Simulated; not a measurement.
# How CdO expands on heating

Monteponite (CdO) in the cubic space group Fm3̄m, with a = 4.726 Å. Computed with PBE+D3(BJ) phonons from the program in the quasi-harmonic approximation.

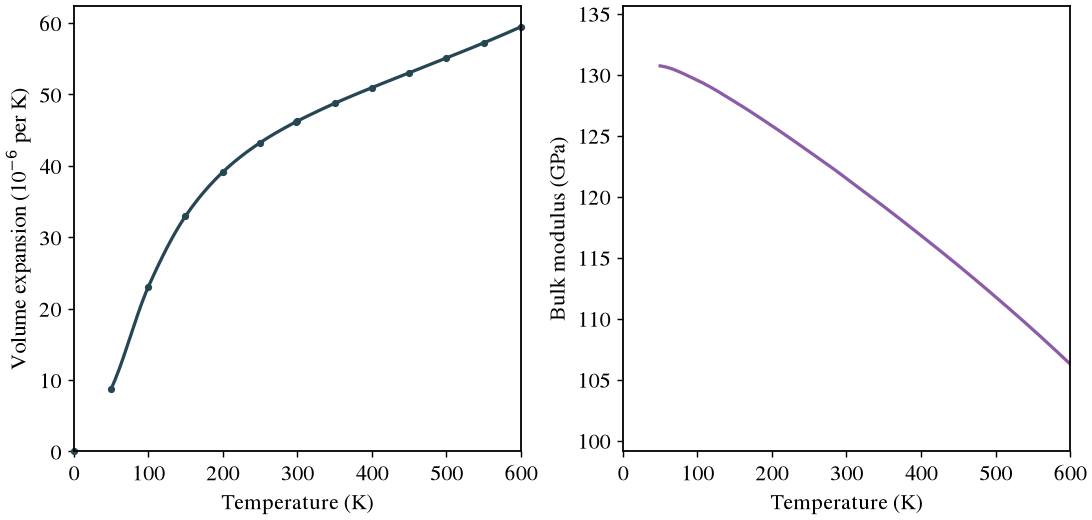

At 300 K the volume grows by 46.3 × 10⁻⁶ per kelvin, which is 15.4 × 10⁻⁶ for a length. The bulk modulus falls from 131 GPa near 0 K to 106 GPa at 600 K. These are quasi-harmonic values: phonons at several volumes, no other anharmonic effects.

Run time: 40 min on 8 threads of Arm Neoverse V1, shared host (DFPT phonons and thermal expansion, PBE+D3(BJ), CdO, 2 atoms, k-mesh 16×16×16, cutoff 487.2 eV, q-mesh 4×4×4).
